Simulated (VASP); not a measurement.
# Match the bands to the compounds

ZnS and CdS in one structure type (F4̄3m), both computed with LDA in VASP. They differ in one element alone, Zn and Cd, which stand in one column of the periodic table. Each panel has its zero at its own valence-band top.

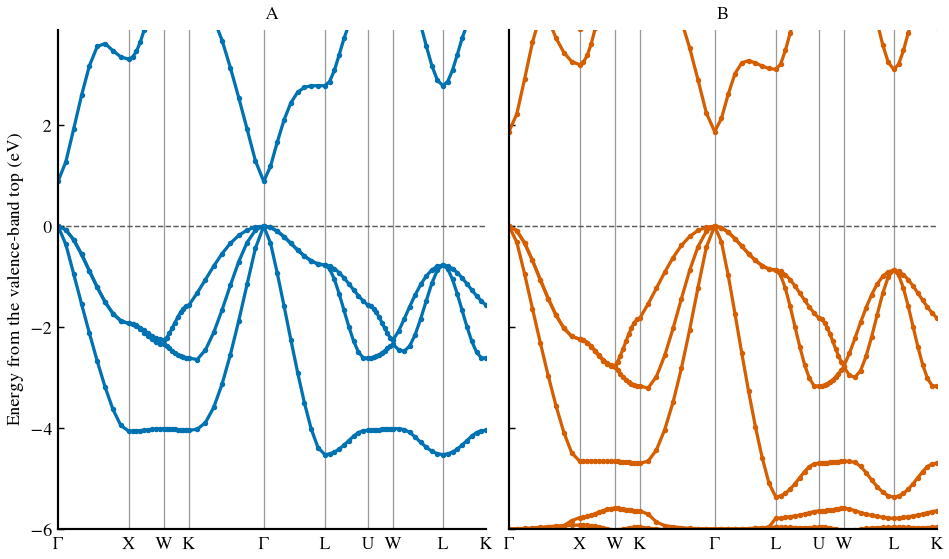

**Which panel shows which compound? The gap falls down the column in these runs.**

A is CdS and B is ZnS.

```
compound  a (Å)  gap on the path (eV)    kind  valence top  conduction bottom
     ZnS   5.41                  1.87  direct            Γ                  Γ
     CdS   5.83                  0.89  direct            Γ                  Γ
```

Both gaps are direct on this path. Spin–orbit coupling is left out, which matters most for the heaviest of them.

Measured cost of the runs behind these results (VASP, SCF and bands, LDA, 2 atoms, cutoff 350 eV), on shared hosts:

| formula | k-mesh | hardware | wall time |
| --- | --- | --- | --- |
| ZnS | 8×8×8 | 4 MPI ranks of Intel Xeon 6975P-C (Granite Rapids) | 3.6 s |
| CdS | 6×6×6 | 4 MPI ranks of AMD EPYC 9R45 (Zen 5) | 5.8 s |
